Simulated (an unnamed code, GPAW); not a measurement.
# CdHOF (model structure): what the settings do to the optical spectrum

Aim: to see which settings the spectrum of CdHOF (model structure) depends on. The cell was made here by substitution or stacking, whether or not such a phase is known. The cell is first relaxed with the unnamed code.

Method: DFT, RPBE, plane-wave PAW (GPAW data sets), scalar-relativistic, RPA, optical limit, in GPAW 26.7.0.

## (1) Set-up

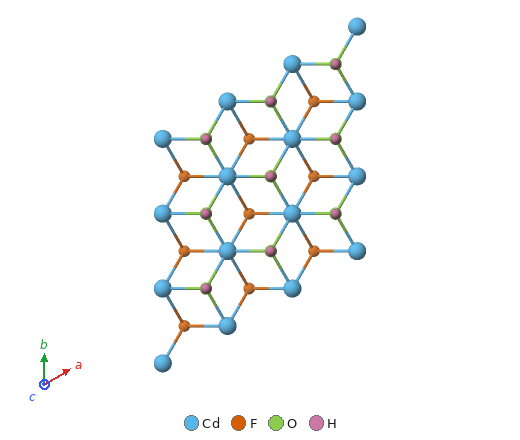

Start, viewed from above; cadmium blue, fluorine orange, oxygen green, hydrogen pink. 3×3×1 cells are drawn. Some periodic images of atoms are drawn too.

The cell holds 4 atoms: 1 Cd, 1 F, 1 O and 1 H. Its edges and angles: a = 3.232 Å, b = 3.232 Å, c = 29.876 Å, α = 90.0°, β = 90.0°, γ = 60.0°. All Cl replaced by F in a single layer of CdHClO. Vacuum lies along c. The height across the vacuum is the one that the program set for its solve, not the one typed.

## (2) Relaxation

The structure was built or cut out here, so it is relaxed before any spectrum is computed.

This step: DFT, RPBE, plane-wave PAW, default files, scalar-relativistic, relaxation (unnamed code).

The input, input.yaml:

```yaml
crystal:
  lattice:
    - [3.2320758, 0.0, 0.0]
    - [1.6160379, 2.79905975, 0.0]
    - [0.0, 0.0, 19.44460935]
  atoms:
    - { symbol: Cd, position: [0.0, 0.0, 0.49826459] }
    - { symbol: F, position: [0.33333333, 0.33333333, 0.42188363] }
    - { symbol: O, position: [0.66666667, 0.66666667, 0.5359841] }
    - { symbol: H, position: [0.66666667, 0.66666667, 0.57811637] }
  periodic: [true, true, false]
kpoints:
  mp_grid: { grid: [8, 8, 1] }
scf:
  occupations: { method: fermi_dirac, width: 0.05 }
hamiltonian:
  xc: rpbe
output:
  forces: true
  stress: true
  write_density: true
  write_potential: true
  elf: true
  volumetric_format: npy
relax:
  f_tol: 0.02
  max_steps: 50
  cell: {}
```

On the command line:

```bash
dft run input.yaml --threads 1 --pin off --max-ram 4096MiB --backend cpu --events-out ev --progress --plain --runs-dir out
```

Numbers of over 12 decimals in the logs are rounded to 6 here.

Output:

```text
[...]
cell:  # Å, volume = 339.5463 Å³
    - [3.622635, 1.4453608713997464e-17, 0]
    - [1.811318, 3.137294, 0]
    - [0, 0, 29.875769]
  atoms:
    - { symbol: Cd, position: [-6.661796608390016e-18, 2.949029909160572e-17, 0.313296] }
    - { symbol: F, position: [0.333333, 0.333333, 0.279129] }
    - { symbol: O, position: [0.666667, 0.666667, 0.349574] }
    - { symbol: H, position: [0.666667, 0.666667, 0.381989] }
[key lines of the parts left out:]
SCF converged after 9 iterations
Free energy (F): -9658.878256 eV
Fermi energy:    -4.977137 eV
P = ½ c Tr σ = 0.0042 N/m
```

Wall time 77 s (1 thread of Arm Neoverse V2, shared host); peak memory 0.47 GiB.

With the open boundary the program solves in a cell lengthened to 29.9 Å along the normal; volumes below are of that cell.

The steps of the relaxation:

| step | energy less that of the first step (eV) | largest force component (eV/Å) | volume (Å³) |
| --- | --- | --- | --- |
| 1 | 0.0000 | 12.6235 | 270.28 |
| 2 | -2.1674 | 2.7632 | 282.08 |
| 3 | -2.7622 | 0.5831 | 302.39 |
| 4 | -2.8314 | 0.2938 | 318.71 |
| 5 | -2.8335 | 0.0643 | 322.74 |
| 6 | -2.8336 | 0.0166 | 322.67 |
| 7* | -2.9329 | 0.0066 | 322.67 |
| 8 | -2.9493 | 0.0105 | 332.98 |
| 9 | -2.9474 | 0.1361 | 339.50 |
| 10 | -2.9481 | 0.0301 | 339.00 |
| 11 | -2.9483 | 0.0001 | 338.86 |
| 12* | -2.9598 | 0.0032 | 338.86 |
| 13 | -2.9595 | 0.0015 | 339.55 |
| 14* | -2.9599 | 0.0016 | 339.55 |

Relaxation steps marked * repeat the geometry before them on a plane-wave basis chosen anew for their cell, so energy and pressure can jump there.

Forces are held to the 6 operations that the run works with; a distortion that breaks them can't arise in this run.

| cell as run | before | after | change |
| --- | --- | --- | --- |
| a (Å) | 3.232 | 3.623 | +12.1 % |
| b (Å) | 3.232 | 3.623 | +12.1 % |

The atoms that moved most (Å, along periodic axes as changes of fractional coordinates times the final cell, across vacuum about the mean position):

| atom | dx | dy | dz | length |
| --- | --- | --- | --- | --- |
| Cd1 | 0.000 | 0.000 | -0.329 | 0.329 |
| H4 | 0.000 | 0.000 | 0.171 | 0.171 |
| F2 | 0.000 | 0.000 | 0.136 | 0.136 |
| O3 | 0.000 | 0.000 | 0.022 | 0.022 |

The relaxed structure:

```xyz
4
Lattice="3.6226 0.0000 0.0000 1.8113 3.1373 0.0000 0.0000 0.0000 29.8758" Properties=species:S:1:pos:R:3
Cd    0.0000    0.0000    9.3600
F     1.8113    1.0458    8.3392
O     3.6226    2.0915   10.4438
H     3.6226    2.0915   11.4122
```

The relaxation ends with a largest force component of 0.0016 eV/Å.

## (3) Ground state

The self-consistent density comes first; it also tells whether there is a gap, which decides the occupations and the need for a Drude term.

This step: DFT, RPBE, plane-wave PAW (GPAW data sets), scalar-relativistic, ground state (GPAW 26.7.0).

The cell differs from the one that the last finished run ended in (c 29.876 → 19.445 Å).

The input, gs.py:

```python
from ase import Atoms
from ase.dft.bandgap import bandgap
from gpaw import GPAW, PW, FermiDirac

atoms = Atoms(['Cd', 'F', 'O', 'H'],
              cell=[[3.62263540, 0.00000000, 0.00000000],
                    [1.81131770, 3.13729429, 0.00000000],
                    [0.00000000, 0.00000000, 19.44460935]],
              scaled_positions=[[1.00000000, 0.00000000, 0.47347552],
                                [0.33333333, 0.33333333, 0.42097976],
                                [0.66666667, 0.66666667, 0.52921563],
                                [0.66666667, 0.66666667, 0.57902024]],
              pbc=[True, True, False])
atoms.calc = GPAW(mode=PW(500), xc='RPBE', kpts={'size': (7, 7, 1), 'gamma': True},
                  occupations=FermiDirac(0.05), maxiter=150, txt='gs.txt')
print('energy (eV)', atoms.get_potential_energy())
print('Fermi level (eV)', atoms.calc.get_fermi_level())
print('valence electrons', atoms.calc.get_number_of_electrons())
print('gap (eV)', bandgap(atoms.calc, output=None)[0])
print('direct gap (eV)', bandgap(atoms.calc, direct=True, output=None)[0])
atoms.calc.write('gs.gpw')
```

On the command line:

```bash
OMP_NUM_THREADS=1 python gs.py
```

Output:

```text
__  _  _
 | _ |_)|_||  |
 |__||  | ||/\| - 26.7.0

Versions:
  Python: 3.12.14
  ASE:    3.29.0
  Numpy:  2.5.5
  Scipy:  1.18.1
  Libxc:  7.0.0

Input parameters:
  mode=PW(ecut=500.0),
  kpts=MonkhorstPack(size=(7, 7, 1), gamma=True),
  maxiter=150,
  occupations=Occupations(name='fermi-dirac', width=0.05, fixmagmom=False),
  xc=XC(name='RPBE')

Diagonalizing LCAO Hamiltonian
Converting LCAO to pw mode

[...]
|          6 |        -9.868 |     2.000 |
[...]
|         16 |         2.161 |     0.000 |
|         17 |         2.447 |     0.000 |

Gap: 2.801 eV
Transition (v -> c):
  (s=0, k=0, n=12, [0.00, 0.00, 0.00]) -> (s=0, k=0, n=13, [0.00, 0.00, 0.00])
No difference between direct/indirect transitions
vacuum-level: 1.791  # V

--- standard output ---
energy (eV) -15.538812
Fermi level (eV) -3.563478
valence electrons 26.0
gap (eV) 2.800577
direct gap (eV) 2.800577
[key lines of the parts left out:]
Converged in 10 steps
Free energy:     -15.538812
dipole moment: (6.165697, -9.916886, 0.242309)  # |e|*Ang
```

This step gave:

| Quantity | Value |
| --- | --- |
| energy | -15.54 eV |
| Fermi energy | -3.563 eV |
| gap on the k-mesh | 2.801 eV |
| direct gap on the mesh | 2.801 eV |
| electrons | 26 |

There is a gap, 2.80 eV on this mesh (points off the mesh can give less), so no carriers' term is needed.

## (4) Bands for the response

The response needs many more empty bands than the density does.

This step: DFT, RPBE, plane-wave PAW (GPAW data sets), scalar-relativistic, bands at fixed density (GPAW 26.7.0).

The input, nscf.py:

```python
from ase.dft.bandgap import bandgap
from gpaw import GPAW, FermiDirac

calc = GPAW('gs.gpw').fixed_density(kpts={'size': (18, 18, 1), 'gamma': True}, nbands=60, convergence={'bands': 54},
                                    occupations=FermiDirac(0.001), txt='nscf.txt')
print('gap (eV)', bandgap(calc, output=None)[0])
print('direct gap (eV)', bandgap(calc, direct=True, output=None)[0])
print('top band over the Fermi level (eV)', min(calc.get_eigenvalues(kpt=k)[53] for k in range(len(calc.get_ibz_k_points()))) - calc.get_fermi_level())
calc.write('full.gpw', mode='all')
```

On the command line:

```bash
OMP_NUM_THREADS=1 python nscf.py
```

Output:

```text
Diagonalizing LCAO Hamiltonian
Converting LCAO to pw mode
convergence criteria:
- Maximum integral of absolute [eigenst]ate change: 4e-08 eV^2 / valence electron
maximum number of iterations: 150

SCF iterations
|iter     |      energy | eigst |  dens |
|iter:   1||             | +3.59 |       |
|iter:   2||             | +2.19 |       |
|iter:   3||             | +1.16 |       |
[...]
|iter:  13||             | -6.85 |       |
|iter:  14||             | -7.37 |       |
|iter:  15||             | -7.85c|       |
SCF steps: 15
  __  _  _
 | _ |_)|_||  |
 |__||  | ||/\| - 26.7.0

Versions:
  Python: 3.12.14
  ASE:    3.29.0
  Numpy:  2.5.5
  Scipy:  1.18.1
  Libxc:  7.0.0

Input parameters:
  mode=PW(ecut=500.0),
  convergence={'bands': 54},
  gpts=array([ 20,  20, 105]),
  kpts=MonkhorstPack(size=(18, 18, 1), gamma=True),
  maxiter=150,
  nbands=60,
  occupations=Occupations(name='fermi-dirac', width=0.001, fixmagmom=False),
  parallel={},
  xc=XC(name='RPBE')

--- standard output ---
gap (eV) 2.800577
direct gap (eV) 2.800577
top band over the Fermi level (eV) 21.451249
```

## (5) Dielectric function, RPA

Local fields let the induced charge screen the field inside the cell, which as a rule lowers ε, most along directions where the density is uneven.

This step: DFT, RPBE, plane-wave PAW (GPAW data sets), scalar-relativistic, RPA, optical limit (GPAW 26.7.0).

The input, df.py:

```python
from gpaw.response.df import DielectricFunction

df = DielectricFunction('full.gpw', frequencies={'type': 'nonlinear', 'domega0': 0.03, 'omega2': 8},
                        ecut=80,
                        eta=0.05,
                        nbands=54,
                        truncation='2D',
                        txt='df.txt')
for direction in ['x', 'z']:
    df.get_polarizability(xc='RPA', direction=direction, filename=f'df_{direction}.csv')
```

On the command line:

```bash
OMP_NUM_THREADS=1 python df.py
```

Output:

```text
Using integrator: PointIntegrator
NonLinearFrequencyDescriptor(from 0.000 to 45.181 eV, 452 points)
Nonperiodic BCs:  [False False  True]
Using integrator: PointIntegrator
NonLinearFrequencyDescriptor(from 0.000 to 45.181 eV, 452 points)
Nonperiodic BCs:  [False False  True]

Calculating chi0 body with:
    Ground state adapter containing:
    Number of spins: 1
    Number of kpoints: 324
    Number of irreducible kpoints: 91
    Number of completely occupied states: 13
    Number of partially occupied states: 13

    Linear response parametrization:
    q_c: [0.0, 0.0, 0.0]
[...]
Calculating chi0 optical extensions with:
    Ground state adapter containing:
    Number of spins: 1
    Number of kpoints: 324
    Number of irreducible kpoints: 91
    Number of completely occupied states: 13
    Number of partially occupied states: 13

    Linear response parametrization:
    Number of frequency points: 452
    Planewave cutoff: 80.0
    Number of bands: 54
    Number of planewaves: 371
    Broadening (eta): 0.05
Integrating chi0 head and wings.

Symmetries of q_c:
    Direct symmetries (Uq -> q): 2
    Indirect symmetries (TUq -> q): 2
In total 4 allowed symmetries.

91 groups of equivalent kpoints. 71.913580% reduction.

Integral kind: spectral function wings
```

Numbers from this step:

| Item | Value |
| --- | --- |
| static polarisability along x | 0.6556 Å |

The absorbance of the free sheet, E ∥ x has structure finer than the step of the table below, so its rows give means over 1 eV, whole bins alone (the curve runs from 0 to 21.3 eV). Peaks (eV: height): 8.3: 5.46, 9.0: 4.15, 10.1: 4.03, 11.0: 4.54, 11.3: 4.60, 13.7: 5.72, 15.2: 5.14.

Sum at mesh points, not converged in k; values under the direct gap are tails of Lorentzian lines. The absorbance of the free sheet, E ∥ x by photon energy; means over each step:

| photon energy (eV) | absorbance of the free sheet, E ∥ x (%) |
| --- | --- |
| 1 | 0.00143 |
| 2 | 0.0106 |
| 3 | 0.464 |
| 4 | 0.983 |
| 5 | 1.74 |
| 6 | 1.98 |
| 7 | 2.70 |
| 8 | 3.44 |
| 9 | 3.91 |
| 10 | 3.36 |
| 11 | 4.13 |
| 12 | 3.42 |
| 13 | 3.54 |
| 14 | 4.42 |
| 15 | 4.47 |
| 16 | 3.51 |
| 17 | 3.09 |
| 18 | 3.15 |
| 19 | 3.27 |
| 20 | 3.06 |

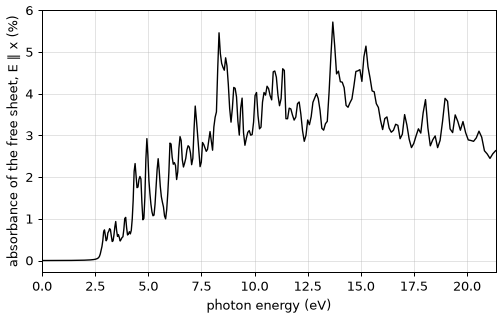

Absorbance of the free sheet, E ∥ x, plotted against photon energy.

## (6) Broadening, 0.3 eV

The broadening is typed; it stands in for lifetimes and for the finite mesh, and it sets peak heights.

The input, df.py:

```python
from gpaw.response.df import DielectricFunction

df = DielectricFunction('full.gpw', frequencies={'type': 'nonlinear', 'domega0': 0.03, 'omega2': 8},
                        ecut=80,
                        eta=0.3,
                        nbands=54,
                        truncation='2D',
                        txt='df.txt')
for direction in ['x']:
    df.get_polarizability(xc='RPA', direction=direction, filename=f'df_{direction}.csv')
```

On the command line:

```bash
OMP_NUM_THREADS=1 python df.py
```

Output:

```text
Using integrator: PointIntegrator
NonLinearFrequencyDescriptor(from 0.000 to 45.181 eV, 452 points)
Nonperiodic BCs:  [False False  True]
Using integrator: PointIntegrator
NonLinearFrequencyDescriptor(from 0.000 to 45.181 eV, 452 points)
Nonperiodic BCs:  [False False  True]

Calculating chi0 body with:
    Ground state adapter containing:
    Number of spins: 1
    Number of kpoints: 324
    Number of irreducible kpoints: 91
    Number of completely occupied states: 13
    Number of partially occupied states: 13

    Linear response parametrization:
    q_c: [0.0, 0.0, 0.0]
[...]
Calculating chi0 optical extensions with:
    Ground state adapter containing:
    Number of spins: 1
    Number of kpoints: 324
    Number of irreducible kpoints: 91
    Number of completely occupied states: 13
    Number of partially occupied states: 13

    Linear response parametrization:
    Number of frequency points: 452
    Planewave cutoff: 80.0
    Number of bands: 54
    Number of planewaves: 371
    Broadening (eta): 0.3
Integrating chi0 head and wings.

Symmetries of q_c:
    Direct symmetries (Uq -> q): 2
    Indirect symmetries (TUq -> q): 2
In total 4 allowed symmetries.

91 groups of equivalent kpoints. 71.913580% reduction.

Integral kind: spectral function wings
```

Read-outs, printed or worked out from the files:

* static polarisability along x: 0.6541 Å
* strongest absorbance peak: 13.78 eV
* peak absorbance: 4.316 %

The absorbance of the free sheet has structure finer than the step of the table below, so its rows give means over 1 eV, whole bins alone (the curve runs from 0 to 21.3 eV). Peaks (eV: height): base run 8.3: 5.46, 9.0: 4.15, 10.1: 4.03, 11.0: 4.54, 11.3: 4.60, 13.7: 5.72, 15.2: 5.14; broadening, 0.3 eV 8.5: 3.98, 11.0: 3.93, 13.8: 4.32.

The runs together. The absorbance of the free sheet by photon energy; means over each step:

| photon energy (eV) | base run (%) | broadening, 0.3 eV (%) |
| --- | --- | --- |
| 1 | 0.00143 | 0.00843 |
| 2 | 0.0106 | 0.0574 |
| 3 | 0.464 | 0.422 |
| 4 | 0.983 | 0.951 |
| 5 | 1.74 | 1.60 |
| 6 | 1.98 | 1.97 |
| 7 | 2.70 | 2.58 |
| 8 | 3.44 | 3.26 |
| 9 | 3.91 | 3.68 |
| 10 | 3.36 | 3.44 |
| 11 | 4.13 | 3.86 |
| 12 | 3.42 | 3.53 |
| 13 | 3.54 | 3.64 |
| 14 | 4.42 | 4.15 |
| 15 | 4.47 | 4.19 |
| 16 | 3.51 | 3.58 |
| 17 | 3.09 | 3.17 |
| 18 | 3.15 | 3.14 |
| 19 | 3.27 | 3.22 |
| 20 | 3.06 | 3.06 |

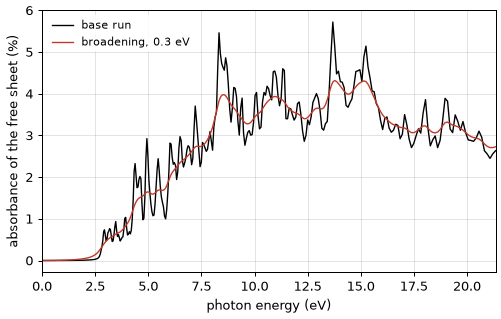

Absorbance of the free sheet, plotted against photon energy.

The static polarisability goes from 0.656 to 0.654 Å.

## (7) Scissors of 1 eV

A scissors shift moves all empty bands up rigidly, as a cheap stand-in for the quasiparticle correction.

Edit df.py of step 6 so:

```diff
@@ -4,5 +4,6 @@
                         ecut=80,
-                        eta=0.3,
+                        eta=0.05,
                         nbands=54,
                         truncation='2D',
+                        eshift=1,
                         txt='df.txt')
```

On the command line:

```bash
OMP_NUM_THREADS=1 python df.py
```

Output:

```text
Using integrator: PointIntegrator
NonLinearFrequencyDescriptor(from 0.000 to 45.181 eV, 452 points)
Nonperiodic BCs:  [False False  True]
Using integrator: PointIntegrator
NonLinearFrequencyDescriptor(from 0.000 to 45.181 eV, 452 points)
Nonperiodic BCs:  [False False  True]

Calculating chi0 body with:
    Ground state adapter containing:
    Number of spins: 1
    Number of kpoints: 324
    Number of irreducible kpoints: 91
    Number of completely occupied states: 13
    Number of partially occupied states: 13

    Linear response parametrization:
    q_c: [0.0, 0.0, 0.0]
[...]
Calculating chi0 optical extensions with:
    Ground state adapter containing:
    Number of spins: 1
    Number of kpoints: 324
    Number of irreducible kpoints: 91
    Number of completely occupied states: 13
    Number of partially occupied states: 13

    Linear response parametrization:
    Number of frequency points: 452
    Planewave cutoff: 80.0
    Number of bands: 54
    Number of planewaves: 371
    Broadening (eta): 0.05
Integrating chi0 head and wings.

Symmetries of q_c:
    Direct symmetries (Uq -> q): 2
    Indirect symmetries (TUq -> q): 2
In total 4 allowed symmetries.

91 groups of equivalent kpoints. 71.913580% reduction.

Integral kind: spectral function wings
```

This step gave:

- static polarisability along x: 0.5775 Å

The absorbance of the free sheet has structure finer than the step of the table below, so its rows give means over 1 eV, whole bins alone (the curve runs from 0 to 21.3 eV). Peaks (eV: height): base run 8.3: 5.46, 9.0: 4.15, 10.1: 4.03, 11.0: 4.54, 11.3: 4.60, 13.7: 5.72, 15.2: 5.14; scissors of 1 eV 9.3: 6.15, 10.0: 4.58, 11.9: 4.93, 12.3: 5.14, 14.0: 4.42, 14.7: 6.02, 16.2: 5.48.

The runs together. The absorbance of the free sheet by photon energy; means over each step:

| photon energy (eV) | base run (%) | scissors of 1 eV (%) |
| --- | --- | --- |
| 1 | 0.00143 | 7.4e-4 |
| 2 | 0.0106 | 0.00354 |
| 3 | 0.464 | 0.0164 |
| 4 | 0.983 | 0.613 |
| 5 | 1.74 | 1.22 |
| 6 | 1.98 | 2.08 |
| 7 | 2.70 | 2.31 |
| 8 | 3.44 | 3.08 |
| 9 | 3.91 | 3.86 |
| 10 | 3.36 | 4.33 |
| 11 | 4.13 | 3.70 |
| 12 | 3.42 | 4.49 |
| 13 | 3.54 | 3.70 |
| 14 | 4.42 | 3.80 |
| 15 | 4.47 | 4.73 |
| 16 | 3.51 | 4.76 |
| 17 | 3.09 | 3.72 |
| 18 | 3.15 | 3.27 |
| 19 | 3.27 | 3.32 |
| 20 | 3.06 | 3.44 |

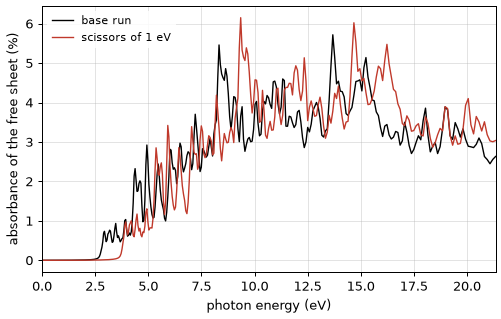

Absorbance of the free sheet against photon energy.

The static polarisability goes from 0.656 to 0.578 Å.

(Continued in part 2 of 2.)

[Machine, clock and banner lines and Python warnings are left out of the logs.]

[Logs are printed without paths, hosts, clocks, repeated set-up lines and the standing remarks that a program may print on its own settings, such as how far it seeks lower states.]

[Hosts, paths, dates, database ids (printed as entryN), source tags and the programs' standing remarks are cut or masked in the printed files.]
